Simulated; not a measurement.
## No⁸⁺: atomic calculation

The No⁸⁺ ion in the configuration [Rn] 5f8 (5f5/2: 5, 5f7/2: 3). Computed at this level: Dirac Kohn-Sham, BLYP, spin-unpolarised, spherical densities, finite nucleus (the in-house radial solver).

### Results in brief

| quantity | value |
| --- | --- |
| outcome | converged |
| total energy | −36744.4562 hartree |
| kinetic energy | 48002.8088 hartree |
| electron–nucleus energy | −97195.1952 hartree |
| Hartree energy | 13027.0376 hartree |
| exchange–correlation energy | −579.107357 hartree |
| radius at density 0.001 e/bohr³ | 2.74 bohr |
| SCF iterations | 14 |
| hardware | 1 CPU thread, shared host |

### The input
```
Z 102
configuration [Rn] 5f5 5f3
relativity Dirac
functional b88,lyp
spin unpolarised
j_filling energy
nucleus finite rms 5.8989 fm
c 137.035999084
```

Energies in input and log are in hartree, lengths in bohr (the nuclear radius in fm).

### Log
```
1s1/2   1   2.0000       -5498.28057046
2s1/2   1   2.0000       -1073.71277806
2p1/2   1   2.0000       -1041.17826653
2p3/2   1   4.0000        -802.79104919
3s1/2   1   2.0000        -283.34660727
3p1/2   1   2.0000        -268.01233035
3p3/2   1   4.0000        -211.62464092
3d3/2   1   4.0000        -187.51135372
3d5/2   1   6.0000        -176.85312310
4s1/2   1   2.0000         -79.95226114
4p1/2   1   2.0000         -72.73397563
4p3/2   1   4.0000         -57.27910400
4d3/2   1   4.0000         -45.90771051
4d5/2   1   6.0000         -43.19657777
4f5/2   1   6.0000         -28.21993407
4f7/2   1   8.0000         -27.45703453
5s1/2   1   2.0000         -22.33750032
5p1/2   1   2.0000         -19.29742067
5p3/2   1   4.0000         -15.17023485
5d3/2   1   4.0000         -10.69110445
5d5/2   1   6.0000         -10.06905892
5f5/2   1   5.0000          -4.96211864
5f7/2   1   3.0000          -4.84805544
6s1/2   1   2.0000          -6.74709955
6p1/2   1   2.0000          -5.70661726
6p3/2   1   4.0000          -4.81767403
Etot -36744.45615437783
Ekin 48002.808819809135
Encl -97195.19518902109
Eh 13027.037571686937
Exc -579.1073568528154
err 1.705676813948581e-08
it 14
```

### Slater integrals of the outer shells (hartree)

```
       integral   value
F0(6p3/2,6p3/2)  0.6535
F2(6p3/2,6p3/2)  0.3615
F0(6p3/2,5f7/2)  0.7545
F2(6p3/2,5f7/2)  0.3181
G2(6p3/2,5f7/2)  0.1616
G4(6p3/2,5f7/2)  0.1288
F0(6p3/2,5f5/2)  0.7577
F2(6p3/2,5f5/2)  0.3145
```

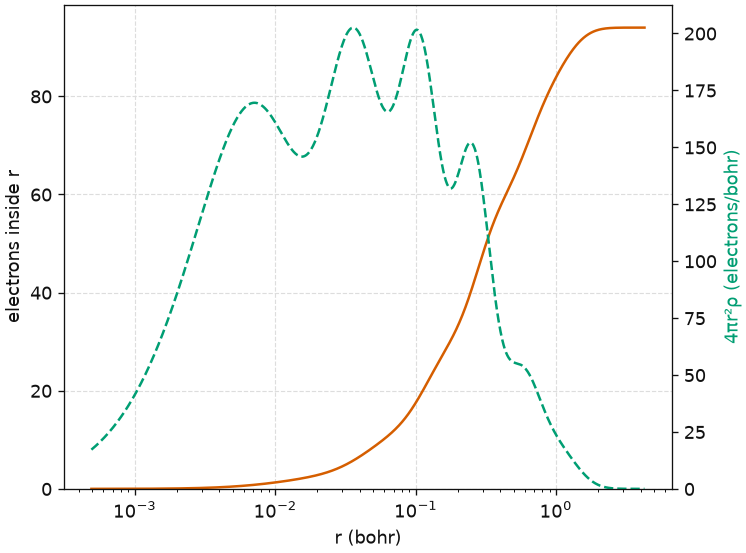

The number of electrons inside radius r (solid) and the radial density 4πr²ρ (dashed). The count levels off at 94 electrons. Half of them lie within 0.294 bohr, 90 % within 1.03 bohr and 99 % within 1.80 bohr. The radial density has minima at 0.0155, 0.0633 and 0.178 bohr, where the count stands at 2.1, 10.8 and 30.3; these part the shells that the density resolves.

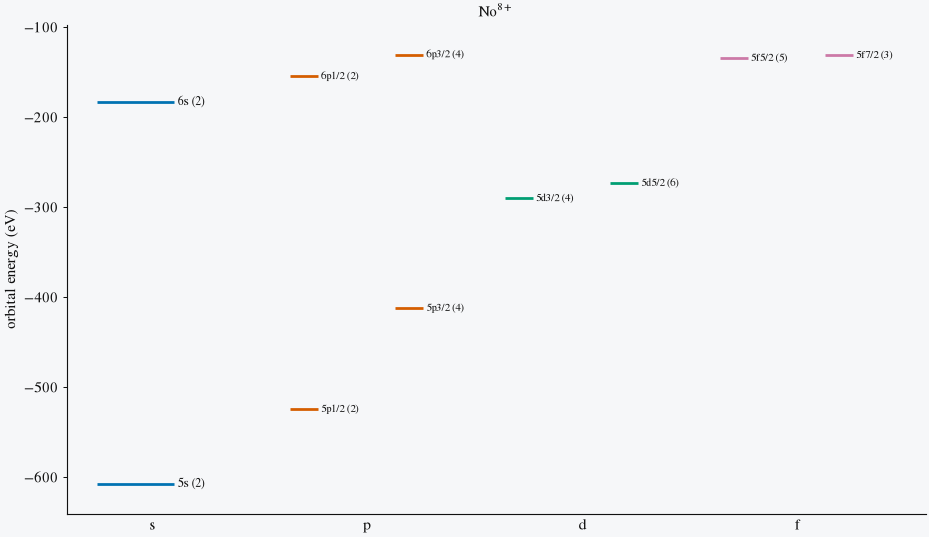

The outer levels are drawn by angular momentum (occupations in brackets, the lower j at the left of each column). The highest occupied level is 6p3/2 at −131.1 eV. The highest 4 occupied levels, from the top down, are 6p3/2 (−131.1 eV), 5f7/2 (−131.9 eV), 5f5/2 (−135.0 eV), 6p1/2 (−155.3 eV). Spin-orbit splittings: 5f 3.10 eV, 6p 24.2 eV, 5d 16.9 eV, 5p 112.3 eV. The open 5f shell lies under a filled one.

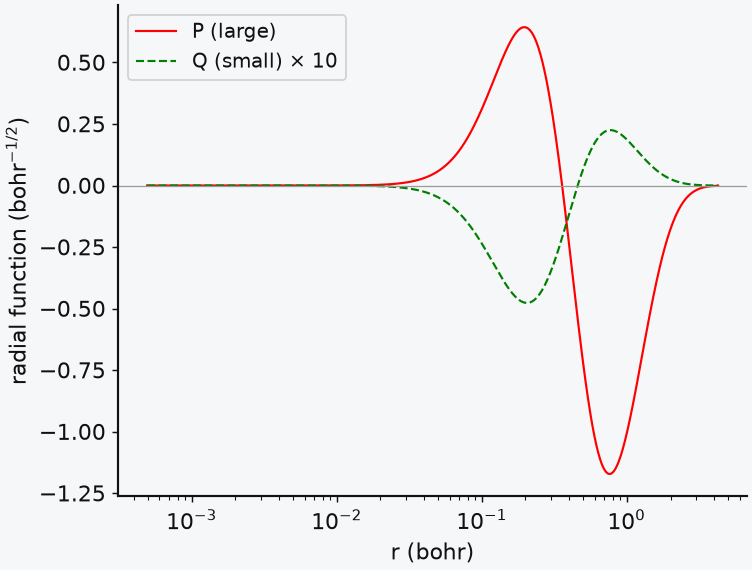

The large and small radial components of one occupied spinor. It is 5f7/2. The spinor has κ = −4: the large component has l = 3 and 1 radial node (r = 0.358 bohr), the small one has l = 4. The small component carries 0.071 % of the norm; ⟨r⟩ = 0.893 bohr and the eigenvalue is −131.9 eV. The nodes of P give n − l − 1 and its extent picks the shell; Q has as many nodes as P for κ < 0 and one more for κ > 0.

Cost: the run behind this needed 0.2 s of wall time on one thread (processor not recorded).
